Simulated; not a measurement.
# GaN (F-43m): V_N-V_Ga, q = −1

Aim: the structure, spin and electronic states of V_N-V_Ga in GaN (F-43m) with charge −1. The model is a cell of 54 host atoms with 1 N and 1 Ga taken out.

Main program and level: unnamed code; plane-wave PAW DFT, r2SCAN; relaxation and single points of a defect supercell at fixed charge in a uniform background.

### Step 1. Set-up

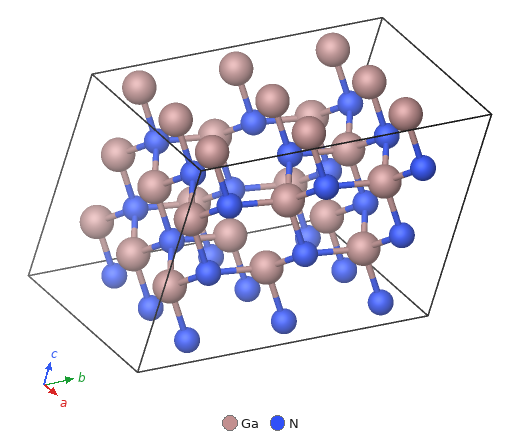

Start, viewed slightly off an axis; gallium pink, nitrogen blue.

The cell holds 52 atoms: 26 Ga and 26 N. Its edges and angles: a = 9.542 Å, b = 9.542 Å, c = 9.542 Å, α = 60.0°, β = 60.0°, γ = 60.0°. It derives from GaN (space group F-43m). Nearest the centre at fractional (0.375, 0.375, 0.542): N24 at 2.45 Å, Ga43 at 2.45 Å, Ga31 at 2.45 Å, N12 at 2.45 Å, Ga27 at 2.45 Å, N28 at 2.45 Å, Ga45 at 3.33 Å, N22 at 3.33 Å. The cell carries charge −1.

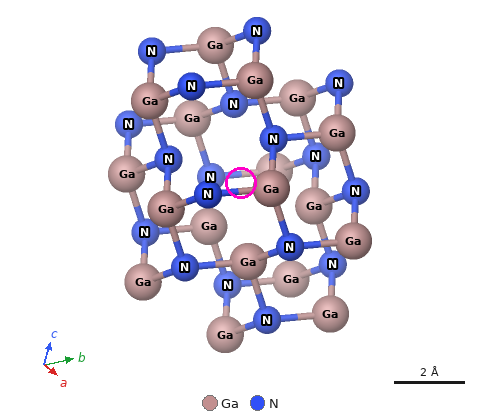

The atoms within 5 Å of the centre. A ring marks the centre wherever it is empty.

As a file:

```xyz
52
Lattice="0.0000 6.7473 6.7473 6.7473 0.0000 6.7473 6.7473 6.7473 0.0000" Properties=species:S:1:pos:R:3 pbc="T T T"
Ga    0.0000    0.0000    0.0000
N     1.1245    1.1245    1.1245
Ga    2.2491    2.2491    0.0000
N     3.3736    3.3736    1.1245
Ga    4.4982    4.4982    0.0000
N     5.6227    5.6227    1.1245
Ga    2.2491    0.0000    2.2491
N     3.3736    1.1245    3.3736
Ga    4.4982    2.2491    2.2491
N     5.6227    3.3736    3.3736
Ga    6.7473    4.4982    2.2491
N     7.8718    5.6227    3.3736
Ga    4.4982    0.0000    4.4982
N     5.6227    1.1245    5.6227
Ga    6.7473    2.2491    4.4982
N     7.8718    3.3736    5.6227
Ga    8.9964    4.4982    4.4982
N    10.1209    5.6227    5.6227
Ga    0.0000    2.2491    2.2491
N     1.1245    3.3736    3.3736
Ga    2.2491    4.4982    2.2491
N     3.3736    5.6227    3.3736
Ga    4.4982    6.7473    2.2491
N     5.6227    7.8718    3.3736
Ga    2.2491    2.2491    4.4982
N     3.3736    3.3736    5.6227
Ga    4.4982    4.4982    4.4982
N     7.8718    7.8718    5.6227
Ga    4.4982    2.2491    6.7473
N     5.6227    3.3736    7.8718
Ga    6.7473    4.4982    6.7473
N     7.8718    5.6227    7.8718
Ga    8.9964    6.7473    6.7473
N    10.1209    7.8718    7.8718
Ga    0.0000    4.4982    4.4982
N     1.1245    5.6227    5.6227
Ga    2.2491    6.7473    4.4982
N     3.3736    7.8718    5.6227
Ga    4.4982    8.9964    4.4982
N     5.6227   10.1209    5.6227
Ga    2.2491    4.4982    6.7473
N     3.3736    5.6227    7.8718
Ga    4.4982    6.7473    6.7473
N     5.6227    7.8718    7.8718
Ga    6.7473    8.9964    6.7473
N     7.8718   10.1209    7.8718
Ga    4.4982    4.4982    8.9964
N     5.6227    5.6227   10.1209
Ga    6.7473    6.7473    8.9964
N     7.8718    7.8718   10.1209
Ga    8.9964    8.9964    8.9964
N    10.1209   10.1209   10.1209
```

Known beforehand: the electronic dielectric constant, 6.00, and the static one, 10.56, computed on the host (DFPT, PBEsol, on the r2SCAN cell), and a cell off the functional's own equilibrium shifts the ionic part.

The cell's shortest repeat is 9.5 Å.

The run is spin-polarised, with the moment locked to 1 μB.

### Step 2. Geometry, r2SCAN

Each atom starts 0.05 Å or so off its site in a random direction: a symmetric start keeps its symmetry, and would miss off-centre moves and Jahn–Teller distortions. Forces are taken on a 2×2×2 shifted mesh. The cell holds 1 electron more than the neutral one, with a uniform background that keeps it neutral on the whole. The electron count is odd, so at least one spin is unpaired; this run locks the moment at 1 μB.

Contents of qm1_M1.relax/input.yaml:

```yaml
crystal:
  lattice:
    - [0.0, 2.24909694, 2.24909694]
    - [2.24909694, 0.0, 2.24909694]
    - [2.24909694, 2.24909694, 0.0]
  atoms:
    - { symbol: Ga, position: [0.0, 0.0, 0.0] }
    - { symbol: "N", position: [0.25, 0.25, 0.25] }
  supercell: [3, 3, 3]
  defects: [{ vacancy: 27 }, { vacancy: 28 }]
total_charge: -1
basis:
  ecutwfc: 500
  xc_grid: 2
hamiltonian:
  xc: r2scan
  pseudopotentials: { kind: paw, paw: { folder: soft_1 } }
kpoints:
  mp_grid: { grid: [2, 2, 2], shift: [0.5, 0.5, 0.5] }
magnetization:
  spin_polarized: true
  initial_magnetization: 1
  spin_locking: { lock_magnetization: hard }
scf:
  occupations: { method: fixed }
  max_iter: 80
output:
  forces: true
  charged_corrections:
    epsilon: 6.0
    static_epsilon: 10.56
    defect_position: [0.375, 0.375, 0.541667]
relax:
  f_tol: 0.02
  max_steps: 80
  random_displacement: { amplitude: 0.05, seed: 7971 }
checkpoint:
  write: "../qm1_M1.relax.run"
  compress: false
  write_wavefunctions: true
  write_every: 100000
```

Launch:

```sh
$ dft run input.yaml --threads 8 --pin off --max-ram 15073MiB --backend cpu --events-out ev --progress --plain --runs-dir out
```

Numbers of over 12 decimals in the logs are rounded to 6 here.

What it wrote:

```text
[... repeated set-up lines and file paths are left out, and long positions are rounded to six places ...]
Warning: This run holds its total moment fixed (magnetization.spin_locking.lock_magnetization: hard) and mixes its density by anderson or broyden (scf.mixing.algorithm, typed or taken by auto). [...]
Engine: dft, aarch64-unknown-linux-gnu
Pseudopotentials: kind: paw
Pseudopotential: Ga, paw, valence charge 13, recommended cutoff 500 eV (meta_gga), soft_1/Ga.paw
Pseudopotential: N, paw, valence charge 5, recommended cutoff 500 eV (meta_gga), soft_1/N.paw
Functional definition: r2SCAN
  parameter k0 = 0.174
  parameter k1 = 0.065
  parameter a1 = 4.9479
  exchange = r2scan_x(k0 = k0, k1 = k1, a1 = a1)
  correlation = r2scan_c
Crystal: 52 atoms, lattice volume = 614.353 Å³
Basis set: ecut = 500 eV, 15593 PW (Γ), exchange–correlation on 144×144×144 points (8 copies of the dense FFT grid, shifted against one another)
Bands: 287, of which v1, the nominal top of the filled ones, is band 235 counted from 1 (234 counted from 0)
Symmetry: 1 space group operations
k-points: 4 of 8 (time reversal used)
Non-local potential: Ga, projectors of the file, l = 0: 2, l = 1: 2, l = 2: 3, l = 3: 1
Non-local potential: N, projectors of the file, l = 0: 2, l = 1: 2, l = 2: 1
PAW form: soft (Blöchl's): semilocal exchange-correlation on the pseudo side does not see the compensation charge
PAW frozen core: Ga, regenerated for the run's functional (the file was generated under x = pbe(κ = 0.804, μ = 0.219515), c = pbe(β = 0.066725))
PAW frozen core: N, regenerated for the run's functional (the file was generated under x = pbe(κ = 0.804, μ = 0.219515), c = pbe(β = 0.066725))
PAW one-centre angular grid: Ga, 590 points (default); XC on 160 Gauss nodes
PAW one-centre angular grid: N, 302 points (default); XC on 160 Gauss nodes
Initial density: superposition of atomic densities (chi_scale 0.1, normalization cell, long waves kept (reshape's long-wave potential 0.20 eV rms))
Starting moments: Σ|m| = 1 μB on 52 of 52 sites
Initial wavefunctions: pseudopotential atomic-orbital guess
Functional: x = r2scan, c = r2scan; τ floored in thin density (d = 2e-4 eV/Å³)
SCF iter   1: F=—  HF=-108577.441897 eV  |F-HF|=—  |Δ(HF+E_count)|=         —  Δρ=5.44e-2 (↑5.25e-2 ↓5.44e-2)  dr2=6.21e1  dr2_τ=1.83e0  dr2_m=5.92e-2  M=1.000 μB ∫|m|=1.056 μB  β_m=1.20  ethr=3.10e-3  ⟨swp⟩=4.0  Hψ=6078  notcnv=0  defer=386
preconditioner: auto → Resta (q_TF=auto, 2.608 Å⁻¹)  ε∞=4.5  [insulator: Δε(μ)=0.094 eV  Ē_g=17.427 eV  n_scr=168 (ndim 8)  ℏωp=32.4 eV  f_vac=0.006  ε∞_Penn≈4.5]
spin=Collinear: Resta preconditioning applied to the charge; magnetization (m = ρ↑ − ρ↓) channel mixes plain (no charge-response kernel on spin).
SCF iter   2: F=—  HF=-108568.222297 eV  |F-HF|=—  |Δ(HF+E_count)|=    9.22e0  Δρ=3.42e-2 (↑3.42e-2 ↓3.35e-2)  dr2=2.09e1  dr2_τ=1.02e-1  dr2_m=3.58e-2  M=1.000 μB ∫|m|=1.163 μB  β_m=1.20  ethr=3.10e-3  ⟨swp⟩=2.0  Hψ=4327  notcnv=0  defer=391  κ⁻¹=1.0e0(r=1)
SCF iter   3: F=—  HF=-108567.449203 eV  |F-HF|=—  |Δ(HF+E_count)|=   7.73e-1  Δρ=1.81e-2 (↑1.66e-2 ↓1.81e-2)  dr2=4.37e0  dr2_τ=2.61e-2  dr2_m=4.08e-2  M=1.000 μB ∫|m|=1.256 μB  β_m=1.20  ethr=3.10e-3  ⟨swp⟩=2.1  Hψ=2740  notcnv=0  defer=399  κ⁻¹=8.3e-2(r=2)
SCF iter   4: F=—  HF=-108567.548434 eV  |F-HF|=—  |Δ(HF+E_count)|=   9.92e-2  Δρ=1.08e-2 (↑1.08e-2 ↓1.06e-2)  dr2=1.76e0  dr2_τ=1.32e-2  dr2_m=5.34e-3  M=1.000 μB ∫|m|=1.263 μB  β_m=1.20  ethr=9.32e-4  ⟨swp⟩=2.0  Hψ=2571  notcnv=0  defer=401  κ⁻¹=2.4e-2(r=3)
SCF iter   5: F=—  HF=-108567.556061 eV  |F-HF|=—  |Δ(HF+E_count)|=   7.63e-3  Δρ=4.72e-3 (↑3.85e-3 ↓4.72e-3)  dr2=3.38e-1  dr2_τ=5.08e-3  dr2_m=1.61e-2  M=1.000 μB ∫|m|=1.275 μB  β_m=1.20  ethr=3.74e-4  ⟨swp⟩=2.0  Hψ=3101  notcnv=0  defer=404  κ⁻¹=7.2e-3(r=4)
SCF iter   6: F=—  HF=-108567.592290 eV  |F-HF|=—  |Δ(HF+E_count)|=   3.62e-2  Δρ=5.27e-3 (↑2.15e-3 ↓5.27e-3)  dr2=3.91e-1  dr2_τ=3.25e-3  dr2_m=2.63e-2  M=1.000 μB ∫|m|=1.270 μB  β_m=1.20  ethr=7.21e-5  ⟨swp⟩=2.0  Hψ=3703  notcnv=0  defer=404  κ⁻¹=1.0e-3(r=5)
SCF iter   7: F=—  HF=-108567.591485 eV  |F-HF|=—  |Δ(HF+E_count)|=   8.05e-4  Δρ=4.68e-3 (↑2.14e-3 ↓4.68e-3)  dr2=3.33e-1  dr2_τ=2.43e-3  dr2_m=1.85e-2  M=1.000 μB ∫|m|=1.268 μB  β_m=1.20  ethr=7.21e-5  ⟨swp⟩=1.6  Hψ=2072  notcnv=0  defer=379  κ⁻¹=8.7e-5(r=6)
SCF iter   8: F=—  HF=-108567.589047 eV  |F-HF|=—  |Δ(HF+E_count)|=   2.44e-3  Δρ=3.42e-3 (↑1.26e-3 ↓3.42e-3)  dr2=1.09e-1  dr2_τ=2.36e-3  dr2_m=1.73e-2  M=1.000 μB ∫|m|=1.261 μB  β_m=1.20  ethr=7.09e-5  ⟨swp⟩=2.8  Hψ=3644  notcnv=0  defer=404  κ⁻¹=1.6e-5(r=7)
SCF iter   9: F=—  HF=-108567.597003 eV  |F-HF|=—  |Δ(HF+E_count)|=   7.96e-3  Δρ=1.79e-3 (↑1.02e-3 ↓1.79e-3)  dr2=3.53e-2  dr2_τ=4.51e-4  dr2_m=3.22e-3  M=1.000 μB ∫|m|=1.257 μB  β_m=1.20  ethr=2.33e-5  ⟨swp⟩=2.4  Hψ=4004  notcnv=0  defer=404  κ⁻¹=1.1e-5(r=8)
SCF iter  10: F=—  HF=-108567.601269 eV  |F-HF|=—  |Δ(HF+E_count)|=   4.27e-3  Δρ=7.62e-4 (↑6.40e-4 ↓7.62e-4)  dr2=6.10e-3  dr2_τ=7.01e-5  dr2_m=2.80e-4  M=1.000 μB ∫|m|=1.255 μB  β_m=1.20  ethr=7.52e-6  ⟨swp⟩=2.0  Hψ=3703  notcnv=0  defer=404  κ⁻¹=1.7e-5(r=8)
SCF iter  11: F=—  HF=-108567.603309 eV  |F-HF|=—  |Δ(HF+E_count)|=   2.04e-3  Δρ=5.15e-4 (↑4.36e-4 ↓5.15e-4)  dr2=3.06e-3  dr2_τ=2.46e-5  dr2_m=1.16e-4  M=1.000 μB ∫|m|=1.254 μB  β_m=1.20  ethr=1.30e-6  ⟨swp⟩=2.0  Hψ=3715  notcnv=0  defer=404  κ⁻¹=1.1e-4(r=8)
SCF iter  12: F=—  HF=-108567.603916 eV  |F-HF|=—  |Δ(HF+E_count)|=   6.07e-4  Δρ=1.97e-4 (↑1.73e-4 ↓1.97e-4)  dr2=4.41e-4  dr2_τ=7.74e-6  dr2_m=2.96e-5  M=1.000 μB ∫|m|=1.254 μB  β_m=1.20  ethr=6.52e-7  ⟨swp⟩=2.5  Hψ=3630  notcnv=0  defer=404  κ⁻¹=1.3e-4(r=8)
SCF iter  13: F=—  HF=-108567.603952 eV  |F-HF|=—  |Δ(HF+E_count)|=   3.53e-5  Δρ=6.75e-5 (↑5.47e-5 ↓6.75e-5)  dr2=4.53e-5  dr2_τ=6.54e-7  dr2_m=3.15e-6  M=1.000 μB ∫|m|=1.254 μB  β_m=1.20  ethr=9.39e-8  ⟨swp⟩=2.0  Hψ=3650  notcnv=0  defer=404  κ⁻¹=3.9e-5(r=8)
SCF iter  14: F=—  HF=-108567.603992 eV  |F-HF|=—  |Δ(HF+E_count)|=   4.00e-5  Δρ=4.02e-5 (↑4.02e-5 ↓4.00e-5)  dr2=1.62e-5  dr2_τ=1.79e-7  dr2_m=1.17e-7  M=1.000 μB ∫|m|=1.253 μB  β_m=1.20  ethr=9.66e-9  ⟨swp⟩=2.5  Hψ=3617  notcnv=0  defer=404  κ⁻¹=8.4e-6(r=8)
SCF iter  15: F=—  HF=-108567.604032 eV  |F-HF|=—  |Δ(HF+E_count)|=   4.04e-5  Δρ=2.22e-5 (↑2.09e-5 ↓2.22e-5)  dr2=5.38e-6  dr2_τ=5.26e-8  dr2_m=1.70e-7  M=1.000 μB ∫|m|=1.253 μB  β_m=1.20  ethr=2.13e-9  ⟨swp⟩=3.5  Hψ=6110  notcnv=0  κ⁻¹=2.3e-6(r=8)
[...]
SCF iter   5: F=—  HF=-108569.450538 eV  |F-HF|=—  |Δ(HF+E_count)|=   9.47e-6  Δρ=6.25e-5 (↑5.63e-5 ↓6.25e-5)  dr2=5.01e-5  dr2_τ=2.82e-7  dr2_m=7.71e-7  M=1.000 μB ∫|m|=1.234 μB  β_m=1.20  ethr=2.37e-8  ⟨swp⟩=2.0  Hψ=3625  notcnv=0  defer=382  κ⁻¹=7.4e-3(r=4)
SCF iter   6: F=—  HF=-108569.450497 eV  |F-HF|=—  |Δ(HF+E_count)|=   4.03e-5  Δρ=2.99e-5 (↑2.17e-5 ↓2.99e-5)  dr2=1.05e-5  dr2_τ=2.96e-7  dr2_m=1.44e-6  M=1.000 μB ∫|m|=1.234 μB  β_m=1.20  ethr=1.07e-8  ⟨swp⟩=2.0  Hψ=3606  notcnv=0  defer=382  κ⁻¹=4.8e-3(r=5)
SCF iter   7: F=—  HF=-108569.450502 eV  |F-HF|=—  |Δ(HF+E_count)|=   4.47e-6  Δρ=4.25e-5 (↑1.38e-5 ↓4.25e-5)  dr2=2.11e-5  dr2_τ=3.15e-7  dr2_m=2.34e-6  M=1.000 μB ∫|m|=1.234 μB  β_m=1.20  ethr=2.24e-9  ⟨swp⟩=2.0  Hψ=3606  notcnv=0  defer=382  κ⁻¹=1.1e-3(r=6)
SCF iter   8: F=—  HF=-108569.450502 eV  |F-HF|=—  |Δ(HF+E_count)|=   1.65e-7  Δρ=2.51e-5 (↑1.23e-5 ↓2.51e-5)  dr2=9.24e-6  dr2_τ=1.02e-7  dr2_m=7.07e-7  M=1.000 μB ∫|m|=1.234 μB  β_m=1.20  ethr=2.24e-9  ⟨swp⟩=2.0  Hψ=3606  notcnv=0  defer=382  κ⁻¹=4.1e-4(r=7)
SCF iter   9: F=—  HF=-108569.450502 eV  |F-HF|=—  |Δ(HF+E_count)|=   6.03e-7  Δρ=1.48e-5 (↑8.90e-6 ↓1.48e-5)  dr2=3.14e-6  dr2_τ=3.45e-8  dr2_m=2.20e-7  M=1.000 μB ∫|m|=1.234 μB  β_m=1.20  ethr=1.97e-9  ⟨swp⟩=2.0  Hψ=3621  notcnv=0  defer=382  κ⁻¹=6.7e-5(r=8)
SCF iter  10: F=—  HF=-108569.450502 eV  |F-HF|=—  |Δ(HF+E_count)|=   1.38e-8  Δρ=4.41e-6 (↑2.83e-6 ↓4.41e-6)  dr2=2.32e-7  dr2_τ=3.62e-9  dr2_m=2.10e-8  M=1.000 μB ∫|m|=1.234 μB  β_m=1.20  ethr=6.70e-10  ⟨swp⟩=2.0  Hψ=3606  notcnv=0  defer=382  κ⁻¹=4.7e-5(r=8)
SCF iter  11: F=-108569.450502 eV  HF=-108569.450502 eV  |F-HF|=6.46e-8  |Δ(HF+E_count)|=   2.80e-8  Δρ=1.31e-6 (↑1.24e-6 ↓1.31e-6)  dr2=3.05e-8  dr2_τ=2.78e-10  dr2_m=2.47e-10  M=1.000 μB ∫|m|=1.234 μB  ethr=2.13e-11  ⟨swp⟩=3.9  Hψ=6095  notcnv=0
SCF 6 converged in 11 iterations: F = -108569.450502 eV  dr2 = 3.05e-8
relax step   6: F+E_penalty+E_count = -108569.45050225 eV  Δ(F+E_penalty+E_count) = -8.176e-4 eV  max|allowed force component| = 3.681e-3 eV/Å  Δτ_max = 0.0042 Å  (11 SCF iters, accepted)
NSCF: frozen V_eff on 4 k-points
the band table was solved once a step of the walk had ended and its energy, with any forces and stress, was formed, with the checks that follow a solve (9143 applications of the Hamiltonian). They found nothing against the state; [...]
iter 1 solved again at ethr=6.52e-12 eV; its pass at ethr=3.10e-3 eV (dr2=3.06e-8 eV) is discarded
SCF iter   1: F=—  HF=-108569.450502 eV  |F-HF|=—  |Δ(HF+E_count)|=         —  Δρ=1.31e-6 (↑1.24e-6 ↓1.31e-6)  dr2=3.05e-8  dr2_τ=2.77e-10  dr2_m=2.48e-10  M=1.000 μB ∫|m|=1.234 μB  β_m=1.20  ethr=6.52e-12  ⟨swp⟩=1.0  Hψ=6400  notcnv=0
SCF iter   2: F=-108569.450502 eV  HF=-108569.450502 eV  |F-HF|=3.67e-8  |Δ(HF+E_count)|=   3.50e-8  Δρ=9.71e-7 (↑9.56e-7 ↓9.71e-7)  dr2=1.86e-8  dr2_τ=1.16e-10  dr2_m=3.69e-11  M=1.000 μB ∫|m|=1.234 μB  ethr=6.51e-12  ⟨swp⟩=2.6  Hψ=4258  notcnv=0
SCF 7 converged in 2 iterations: F = -108569.450502 eV  dr2 = 1.86e-8
NSCF: frozen V_eff on 4 k-points
the band table was solved once a step of the walk had ended and its energy, with any forces and stress, was formed, with the checks that follow a solve (7019 applications of the Hamiltonian). They found nothing against the state; [...]
SCF converged after 2 iterations
Stability not checked: this state was not tested for a lower state beside it, because the mixer in use, unlike msr1, does not test its closes by its own steps (another_mixer; see scf.mixing.algorithm and scf.lower_state_search)
Magnetization: 1.0000 μB (235.0000 up, 234.0000 down)
Absolute magnetization: 1.2346 μB (∫|ρ↑−ρ↓|, with the PAW one-centre terms)
Spin contamination: 0.0106 ħ² per cell (⟨S²⟩ above its minimum at these occupations)
Per-site moments (μB) at R_I (Å): [(5.581296154507205e-5, 0.801972), (-0.000697794, 0.798682), (-0.000205961, 0.798682), [... 49 left out ...]
Free energy (F): -108569.450502 eV
Harris-Foulkes:  -108569.450502 eV  (|F-HF|=3.67e-8)
Internal energy: -108569.450502 eV  (E = F + TS)
E sigma→0 (E₀):  -108569.450502 eV
Fermi energy:    9.668610 (↑ 9.165190, ↓ 9.668610) eV
--- Per-component energies (eV) ---
  E_band       = -657.420643
  E_kinetic    = 6252.930975
  E_local      = -38895.275242  (includes V_loc(G=0)·N_el)
  E_nonlocal   = -1381.139625
  E_hartree    = 24277.535442
  E_xc         = -3016.403834
  E_vxc        = -3647.682969  (∫ρ·V_xc dr)
  E_paw        = -55669.181279  (= ΣΔE_a)
  E_vpaw       = -11741.273716  (= ΣTr[D̂ρ^β])
  E_aug_tail   = 0.000517  (compensation charges beyond the density's cutoff)
  E_vtau       = 199.946556  (kinetic-family band-sum trace: ∫τ·v_τ [+ j·A + Jᵃ·Aᵃ] dr)
  E_ewald      = -40120.169073
  E_core_change = -17.748384  (= ΣΔE_core)
  E_smearing   = -0.000000  (= −TS)
  E_closure    = -0.000000  (closes the sum)
  E_deformation_potential = -17.417033  (in the stress; not in F)
  Σ components = -108569.450502   (vs F -108569.450502, Δ=0.00e0)
--- Forces (eV/Å), atoms counted from 1 ---
  atom   1  Ga     0.00076279     0.00108020    -0.00033532
  atom   2  N      0.00121117     0.00031750     0.00002909
  [... 7 atoms left out ...]
  atom  10  N     -0.00069751     0.00313297     0.00062297
  atom  11  Ga     0.00052894    -0.00102865    -0.00002067
  atom  12  N      0.00073139     0.00174830    -0.00030473
  [... 9 atoms left out ...]
  atom  22  N      0.00322479    -0.00012962     0.00125196
  atom  23  Ga    -0.00124043     0.00043958     0.00088405
  atom  24  N      0.00112567    -0.00030391    -0.00058751
  [... 2 atoms left out ...]
  atom  27  Ga    -0.00242609    -0.00328623    -0.00369260
  atom  28  N      0.00022404    -0.00028586    -0.00099508
  [... 2 atoms left out ...]
  atom  31  Ga    -0.00143189     0.00248385    -0.00093453
  [... 11 atoms left out ...]
  atom  43  Ga     0.00104162    -0.00152348     0.00140920
  [... 9 atoms left out ...]
  max |Σ_I F_I| component: 2.58e-3 eV/Å
--- Charged-cell corrections in eV (Makov–Payne, q = -1.000 e, ε = 10.560) ---
  F (periodic)     = -108569.450502  (uncorrected; the corrections below are reported, never added to it)
  E_corr1          = +0.231646  (monopole, q²α_M/2εL)
  F Makov-Payne    = -108569.218856  (F + E_corr1; no measured alignment; for a localised charge, not one spread in a band: unchecked)
  no potential alignment in this run, which stands beside a crystal: run the host's input off dft write-host-input, and read the two finished runs by dft place-levels (neither reads a slab, a wire or a sheet, whose cell leaves a vacuum)
--- Band table (eV; the first three rows and the last of 8) ---
  k-point 0 ↑: bands = ["-7.7938", "-7.3432", "-7.1855", "-7.1656", [... 279 left out ...] "18.1394", "18.3067", "18.4345", "18.8685"]
  k-point 1 ↑: bands = ["-7.6220", "-7.4593", "-7.3323", "-7.2299", [... 279 left out ...] "18.0112", "18.0322", "18.3622", "18.4562"]
  [... further k-points left out ...]
--- Relaxed structure (6 steps of the walk, 5 accepted, 0 SCFs on fresh bases) ---
  F+E_penalty+E_count = -108569.45050225 eV   max|allowed force component| = 3.681e-3 eV/Å
  atoms:
    - { symbol: Ga, position: [0.001423, 0.000660, -0.000900] }
    - { symbol: N, position: [0.083419, 0.082654, 0.085011] }
    [... 7 atoms left out ...]
    - { symbol: N, position: [0.087883, 0.416416, 0.415882] }
    - { symbol: Ga, position: [0.004051, 0.333190, 0.667354] }
    - { symbol: N, position: [0.066059, 0.421961, 0.756963] }
    [... 9 atoms left out ...]
    - { symbol: N, position: [0.417194, 0.087079, 0.415890] }
    - { symbol: Ga, position: [0.333970, 0.003254, 0.667372] }
    - { symbol: N, position: [0.422719, 0.065310, 0.756950] }
    [... 2 atoms left out ...]
    - { symbol: Ga, position: [0.340203, 0.339388, 0.333273] }
    - { symbol: N, position: [0.422323, 0.421545, 0.756056] }
    [... 2 atoms left out ...]
    - { symbol: Ga, position: [0.340576, 0.654275, 0.333552] }
    [... 11 atoms left out ...]
    - { symbol: Ga, position: [0.654961, 0.339809, 0.333592] }
    [... 9 atoms left out ...]
```

Elapsed: 7.5 min, on 8 threads of Arm Neoverse V2, shared host; peak memory 9.3 GiB; 54 min of CPU time.

(Continued in part 2 of 2.)

[Logs are printed without paths, hosts, clocks, repeated set-up lines and the standing remarks that a program may print on its own settings, such as how far it seeks lower states.]

[Hosts, paths, dates, database ids (printed as entryN), source tags and the programs' standing remarks are cut or masked in the printed files.]

[A defect's name tells the site on which it was built; relaxed atoms can leave that site.]

[For some hosts the program warned that the k-mesh of the response run may be too coarse for force constants and the static dielectric constant; such warnings are not shown here.]
